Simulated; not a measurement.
# Formation energy of F_i in NaAsF₆

An F interstitial, placed in a void with 6 neighbours (F_i) in NaAsF₆ (R3̄), in a supercell of 64 atoms, by PBEsol. Formation energies are given with chemical potentials of the pure elements. For F this is the F-rich limit, where the defect costs the least; other conditions shift all charge states alike. Each straight piece belongs to one charge state, whose charge is the slope; dots mark the transition levels.

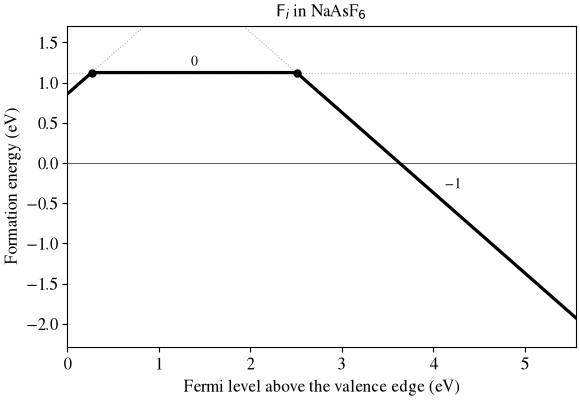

As the Fermi level rises through the gap, the lowest state goes +1 → 0 → −1. The transition levels are ε(+1/0) = 0.27 eV and ε(0/−1) = 2.51 eV, counted from the valence edge. The formation energy is negative above about 3.6 eV; the crystal would take up the defect until the Fermi level leaves that range.

Charge states from +1 to −1 were run. Only this site was run; in some charge states another one may be lower. The corrections for finite cell size reach 0.58 eV. The gap of 5.56 eV is that of PBEsol, which is as a rule too small; with a hybrid functional levels can move by an eV or more too. Whether NaAsF₆ takes this structure at room conditions isn't tested here.

Values given without a source come from calculations.

Measured cost of this study's runs, whether or not they are used above, all on 4 threads of Arm Neoverse V1, shared host:

| run | level | formula | atoms | charge | k-mesh | cutoff | runs | wall time |
| --- | --- | --- | --- | --- | --- | --- | --- | --- |
| relaxation of atoms | PBEsol | Na8As8F49 | 65 | -1 | 1×1×1 | 420 eV | 1 | 7.8 min |
| relaxation of atoms | PBEsol, spin-polarised | Na8As8F49 | 65 | 0 | 1×1×1 | 420 eV | 1 | 15 min |
| relaxation of atoms | PBEsol | Na8As8F49 | 65 | +1 | 1×1×1 | 420 eV | 1 | 9.4 min |
| relaxation of atoms | PBEsol, spin-polarised | Na8As8F49 | 65 | +1 | 1×1×1 | 420 eV | 1 | 11 min |
| relaxation of atoms and bands | PBEsol | NaAsF6 | 8 | 0 | 2×2×2 | 420 eV | 1 | 7.7 s |
| SCF, from a saved state | PBEsol | Na8As8F49 | 65 | -1 | 2×2×2 | 420 eV | 1 | 90 s |
| SCF, from a saved state | PBEsol, spin-polarised | Na8As8F49 | 65 | 0 | 2×2×2 | 420 eV | 3 | 4.4 to 7.3 min each |
| SCF and fields at the nuclei, from a saved state | PBEsol, spin-polarised | Na8As8F49 | 65 | 0 | 2×2×2 | 420 eV | 1 | 3.6 min |
| SCF, from a saved state | PBEsol | Na8As8F49 | 65 | +1 | 2×2×2 | 420 eV | 1 | 97 s |
| SCF and fields at the nuclei, from a saved state | PBEsol, spin-polarised | Na8As8F49 | 65 | +1 | 2×2×2 | 420 eV | 1 | 4.1 min |
| SCF and bands | PBEsol | NaAsF6 | 8 | 0 | 4×4×4 | 420 eV | 1 | 8.2 s |
| place-levels (post-processing) | PBEsol | Na8As8F49 | 65 | 0 | – | – | 1 | 0.49 s |

Each time is that of one step. Some steps read the files of earlier runs, which need not all be listed here.
